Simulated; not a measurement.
Run report: CuSi, single-point calculation

- system: CuSi (P-6m2, 2 atoms in the cell)
- method: DFT, PBE, plane waves, PAW, no spin polarisation

The structure was made by a generator, so it may or may not be a known phase. Figures and captions count atoms from 1; the log counts them from 0 in places.

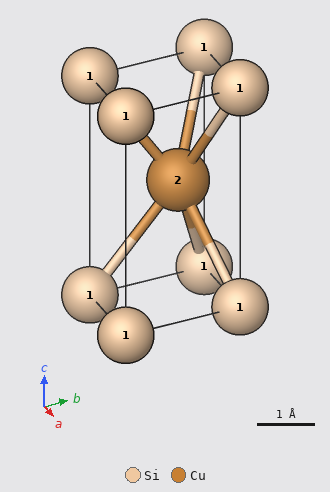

Fig. 1: The input geometry (ball-and-stick view of the cell of the calculation, seen slightly off an axis; atoms are numbered from 1 in the order of the input).

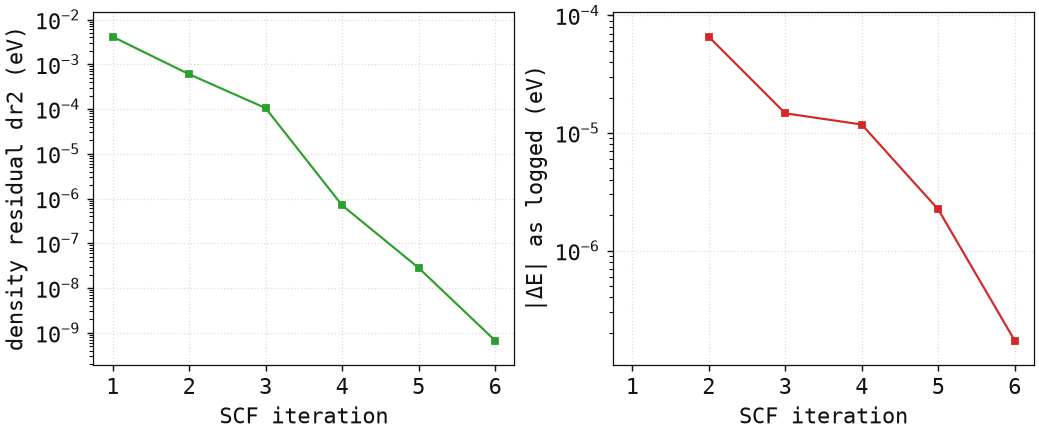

Fig. 2: Convergence of the self-consistent field: density residual dr2 and size of the energy change against the SCF iteration. The residual falls at every step.

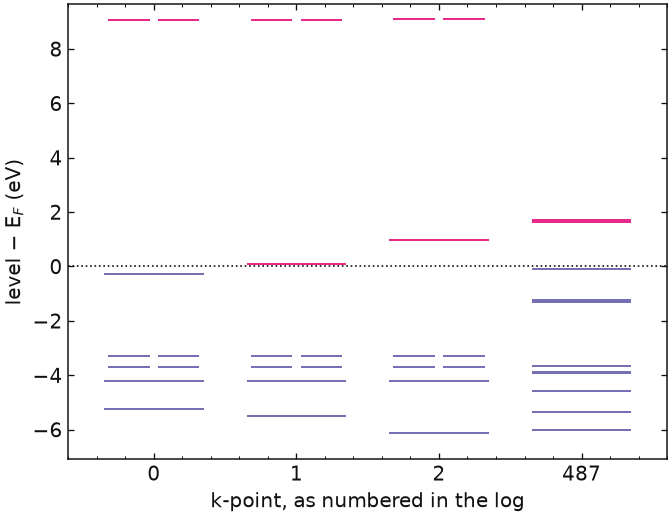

Fig. 3: Kohn–Sham levels near the Fermi level (dotted) at the few k-points that the log prints; levels within 0.02 eV of each other stand side by side. The system is metallic on the full mesh.

These pictures come from the run below.

### The input
```yaml
crystal:
  lattice:
    - [2.7629950913, -3.0e-09, 0.0]
    - [-1.3814975431, 2.3928239411, 0.0]
    - [0.0, 0.0, 4.0013271063]
  atoms:
    - { symbol: Si, position: [0.0, 0.0, 0.0] }
    - { symbol: Cu, position: [0.3333333333, 0.6666666667, 0.5] }
basis:
  ecutwfc: 420
  ecutrho_ratio: 6
kpoints:
  mp_grid: { grid: [24, 24, 14] }
hamiltonian:
  xc: pbe
scf:
  occupations: { method: gaussian, width: 0.1 }
output:
  forces: true
  eigenvalues: true
  stress: true
```

Run as:
```bash
dft run input.yaml --threads 1 --pin off --max-ram 2560MiB --backend cpu --events-out ev --progress --plain --runs-dir out
```

### Output
```
Engine: dft, x86_64-unknown-linux-gnu
Pseudopotentials: kind: paw
Pseudopotential: Si, paw, valence charge 4, recommended cutoff 420 eV (normal), Si.paw
Pseudopotential: Cu, paw, valence charge 19, recommended cutoff 420 eV (normal), Cu.paw
Functional definition: PBE
  parameter kappa = 0.804
  parameter beta = 0.06672455060314922
  exchange = pbe_x(kappa = kappa, mu = beta*pi^2/3)
  correlation = pbe_c(beta = beta)
Crystal: 2 atoms, lattice volume = 26.454 Å³
Basis set: ecut = 420 eV, 523 PW (Γ), exchange–correlation on 48×48×72 points (8 copies of the dense FFT grid, shifted against one another)
Bands: 16, of which v1, the nominal top of the filled ones, is band 12 counted from 1 (11 counted from 0)
Symmetry: 12 space group operations
Space group: P-6m2 (ITA 187), of the structure as read, at distance tolerance 3.0e-5 Å
k-points: 488 of 8064 (time reversal used)
Non-local potential: Si, projectors of the file, l = 0: 2, l = 1: 2, l = 2: 2
Non-local potential: Cu, projectors of the file, l = 0: 3, l = 1: 2, l = 2: 3, l = 3: 1
PAW form: soft (Blöchl's): semilocal exchange-correlation on the pseudo side does not see the compensation charge
PAW one-centre angular grid: Si, 110 points (default); XC on 64 Gauss nodes
PAW one-centre angular grid: Cu, 590 points (default); XC on 64 Gauss nodes
Initial density: superposition of atomic densities (neutral atoms: chi_scale 0, normalization atom), corrected by the library's trained network
Initial wavefunctions: pseudopotential atomic-orbital guess
Functional: x = pbe(κ = 0.804, μ = 0.2195149727645171), c = pbe(β = 0.06672455060314922)
SCF iter   1: F=—  HF=-7260.559874 eV  |F-HF|=—  |Δ(HF+E_count)|=         —  Δρ=4.89e-3  dr2=4.13e-3  ethr=1.77e-3  ⟨swp⟩=4.9  Hψ=37755  notcnv=0
preconditioner: auto → none  [metal: Δε(μ)=0.009 eV  Ē_g=10.165 eV  σ=0.100 eV  W_gap=0.05  n_scr=8 (ndim 8)  ℏωp=28.0 eV  f_vac=0.000  D(μ)=0.58/eV (n_scr^D=2)  sad-step TF]
SCF iter   2: F=—  HF=-7260.559808 eV  |F-HF|=—  |Δ(HF+E_count)|=   6.58e-5  Δρ=1.73e-3  dr2=5.99e-4  ethr=1.80e-5  ⟨swp⟩=2.3  Hψ=14925  notcnv=0
SCF iter   3: F=—  HF=-7260.559793 eV  |F-HF|=—  |Δ(HF+E_count)|=   1.47e-5  Δρ=7.89e-4  dr2=1.05e-4  ethr=2.60e-6  ⟨swp⟩=2.0  Hψ=10759  notcnv=0
SCF iter   4: F=—  HF=-7260.559782 eV  |F-HF|=—  |Δ(HF+E_count)|=   1.18e-5  Δρ=6.86e-5  dr2=7.05e-7  ethr=4.57e-7  ⟨swp⟩=2.3  Hψ=10797  notcnv=0
SCF iter   5: F=—  HF=-7260.559784 eV  |F-HF|=—  |Δ(HF+E_count)|=   2.24e-6  Δρ=1.91e-5  dr2=2.82e-8  ethr=3.06e-9  ⟨swp⟩=2.1  Hψ=12699  notcnv=0
SCF iter   6: F=-7260.559784 eV  HF=-7260.559784 eV  |F-HF|=2.49e-10  |Δ(HF+E_count)|=   1.72e-7  Δρ=2.41e-6  dr2=6.69e-10  ethr=1.23e-10  ⟨swp⟩=5.2  Hψ=28240  notcnv=0
SCF 1 converged in 6 iterations: F = -7260.559784 eV  dr2 = 6.69e-10
  greatest PAW one-centre occupation: 1.000 electrons in one spin orbital (limit 2), on the Cu atom at site 1 (counted from 0), in its partial waves of l = 0
SCF converged after 6 iterations
Free energy (F): -7260.559784 eV
Harris-Foulkes:  -7260.559784 eV  (|F-HF|=2.49e-10)
Internal energy: -7260.556863 eV  (E = F + TS)
E sigma→0 (E₀):  -7260.558323 eV
Entropy (-TS):   -0.002921 eV (-1.461 meV/atom)
Fermi energy:    13.801822 eV
--- Per-component energies (eV) ---
  E_band       = -401.362011
  E_kinetic    = 340.586973
  E_local      = -5297.629111  (includes V_loc(G=0)·N_el)
  E_nonlocal   = 416.577395
  E_hartree    = 2379.041437
  E_xc         = -145.353297
  E_vxc        = -163.135351  (∫ρ·V_xc dr)
  E_paw        = -2176.236196  (= ΣΔE_a)
  E_vpaw       = -455.844196  (= ΣTr[D̂ρ^β])
  E_aug_tail   = 0.000150  (compensation charges beyond the density's cutoff)
  E_ewald      = -2777.544215
  E_smearing   = -0.002921  (= −TS)
  E_closure    = -0.000000  (closes the sum)
  Σ components = -7260.559784   (vs F -7260.559784, Δ=0.00e0)
--- Forces (eV/Å), atoms counted from 1 ---
  atom   1  Si     0.00000000    -0.00000000     0.00000000
  atom   2  Cu    -0.00000000    -0.00000000     0.00000000
  max |Σ_I F_I| component: 2.04e-16 eV/Å
--- Stress (GPa, compression-positive) ---
        0.029401       0.000000       0.000000
        0.000000       0.029401       0.000000
        0.000000       0.000000       0.015464
  P = ⅓ Tr σ = 0.0248 GPa (0.248 kbar)
--- Band table (eV; the first three rows and the last of 488) ---
  k-point 0: bands = ["-99.6711", "-57.1411", "-56.9821", "-56.9821", "0.5612", "8.5726", "9.5837", "10.1029", "10.1029", "10.5064", "10.5064", "13.5373", "22.8498", "22.8498", "25.0226", "25.0226"]
  k-point 1: bands = ["-99.6711", "-57.1411", "-56.9821", "-56.9821", "0.6008", "8.3097", "9.5821", "10.1036", "10.1036", "10.5037", "10.5037", "13.8898", "22.8683", "22.8683", "25.0478", "25.0478"]
  k-point 2: bands = ["-99.6711", "-57.1411", "-56.9821", "-56.9821", "0.7174", "7.6790", "9.5832", "10.1056", "10.1056", "10.4963", "10.4963", "14.7836", "22.9190", "22.9190", "25.1237", "25.1237"]
  k-point 487: bands = ["-99.6679", "-57.1371", "-57.0047", "-57.0045", "7.7788", "8.4668", "9.2335", "9.8732", "9.9107", "10.1395", "12.4915", "12.5576", "13.7027", "15.4387", "15.5171", "27.4868"]
```

### Summary

```json
{"quantity": "outcome", "value": "converged"}
{"quantity": "space group (tolerance 0.01 Å)", "value": "P-6m2 (187)"}
{"quantity": "electrons treated", "value": "23"}
{"quantity": "free energy", "value": "−7260.5598 eV"}
{"quantity": "Fermi energy", "value": "13.802 eV"}
{"quantity": "gap on the k-point mesh", "value": "none (metallic)"}
{"quantity": "pressure", "value": "0.02 GPa"}
{"quantity": "largest force (length of the vector)", "value": "under 0.001 eV/Å"}
{"quantity": "hardware", "value": "1 thread of Intel Xeon (Granite Rapids), 16 GiB of memory available, shared host"}
{"quantity": "wall time", "value": "8.3 s"}
{"quantity": "peak memory", "value": "0.57 GiB"}
```

### Remarks

Settings chosen away from the usual ones: basis.ecutrho_ratio set to 6.
